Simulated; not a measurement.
# Structure of Al₂GaN₃

Al₂GaN₃, monoclinic, space group Cm (No. 8), a = 11.390 Å, b = 3.109 Å, c = 7.359 Å and β = 104.8°. Cell and atoms were relaxed with LDA.

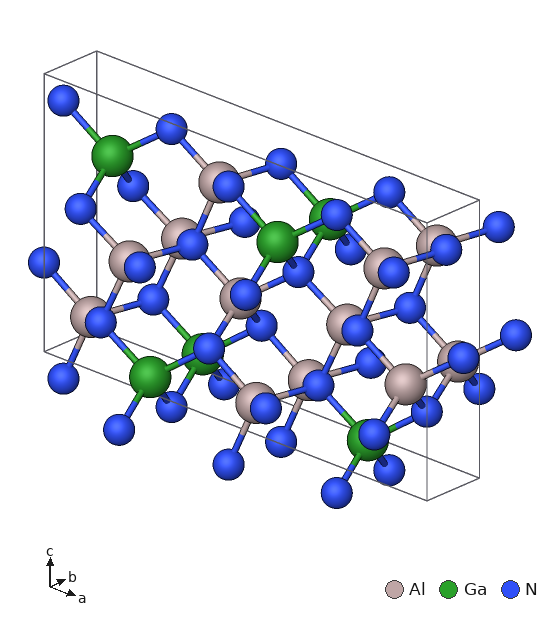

Thin lines mark the conventional cell. Atoms beyond the cell are drawn where they complete the neighbours of those inside.

Each Al has four N neighbours, 1.87–1.90 Å away, at the corners of a tetrahedron. Around each Ga lie four N, at the corners of a tetrahedron, 1.91–1.94 Å away. The AlN₄ tetrahedra share corners with one another. The GaN₄ tetrahedra share corners with one another. The bonds link all atoms into one three-dimensional net.

The conventional cell holds 4 formula units in 251.9 Å³, which makes a density of 4.37 g/cm³. The run says nothing on whether this crystal structure is the stable one.

Cost of the run (cell relaxation, LDA, Al2GaN3, 12 atoms, k-mesh 9×9×4, cutoff 420 eV): 27 s of wall time on 8 threads of Arm Neoverse V2, shared host.
